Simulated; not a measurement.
# Direct or indirect: CaS (Fm-3m)

```
Ca S
1.0
     0.00000    2.84300    2.84300
     2.84300    0.00000    2.84300
     2.84300    2.84300    0.00000
Ca S
1 1
Direct
  0.00000 0.00000 0.00000
  0.50000 0.50000 0.50000
```

Method: PBE, independent particles, without spin-orbit coupling, line width 0.15 eV (Gaussian). The band structure gives a fundamental gap of 2.35 eV. The spectrum of vertical transitions near the edge:

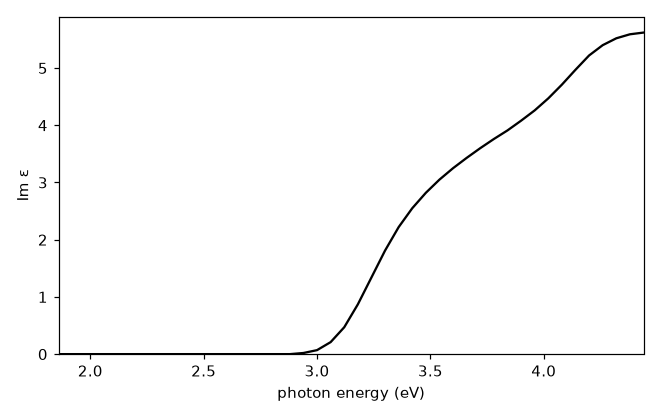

(1) Is the gap direct or indirect, and about where do vertical transitions set in?

Results:

(1) Indirect, by the band path, whose least direct gap is 3.16 eV. The curves fit this: they stay near zero above 2.35 eV and rise only from about 3.2 eV, though a forbidden direct transition would look alike. Lines are broadened by 0.15 eV, which spreads the edge, and phonons, which would give weak absorption from the fundamental gap up, are left out.

Measured cost of the runs behind these results (PBE, CaS, 2 atoms, k-mesh 7×7×7, cutoff 420 eV), all on 4 threads of Arm Neoverse V2, shared host:

| run | dense mesh | wall time |
| --- | --- | --- |
| SCF and bands | – | 1.1 s |
| SCF and optical response | 12×12×12 | 5.2 s |

[Logs are printed without paths, hosts, clocks, repeated set-up lines and the standing remarks that a program may print on its own settings, such as how far it seeks lower states.]
